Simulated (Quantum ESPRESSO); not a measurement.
# Zone-centre vibrations of HfO₂

HfO₂, cubic, space group Fm3̄m (No. 225), with a = 4.962 Å. The modes were computed with LDA in Quantum ESPRESSO (a plane-wave cutoff of 1252 eV and 8 × 8 × 8 k-points), at the computed lattice constants. Each line is drawn with a width of 8 cm⁻¹, chosen for the plot; the lines are those of transverse modes, and the longitudinal ones of polar modes lie higher.

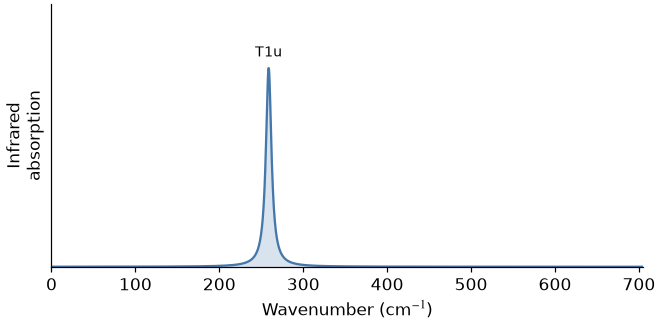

Of the 9 modes at the zone centre three are acoustic. The other 6 lie at two frequencies. Only the T1u mode at 258.8 cm⁻¹ shows in the infrared spectrum.

```
frequency (cm⁻¹)  modes  symmetry  infrared (strongest = 100)
           258.8      3       T1u                         100
           611.6      3       T2g                           0
```

Pure HfO₂ takes this form only at high temperature.

Wall times in the study that this comes from, which may hold more runs than are used here (LDA, HfO2, 3 atoms, k-mesh 8×8×8, cutoff 92 Ry), on shared hosts:

| program | run | hardware | wall time |
| --- | --- | --- | --- |
| Quantum ESPRESSO's pw.x | SCF | 8 MPI ranks of Arm Neoverse V1 | 9.5 s |
| Quantum ESPRESSO's ph.x | phonons by linear response | 8 MPI ranks of Arm Neoverse V1 | 2.6 min |
| Quantum ESPRESSO's dynmat.x | zone-centre modes, IR and Raman | 1 thread of Arm Neoverse V1 | 0.45 s |

Each time is that of one step. Some steps read the files of earlier runs, which need not all be listed here.

[This study's Quantum ESPRESSO runs used version 7.5.]
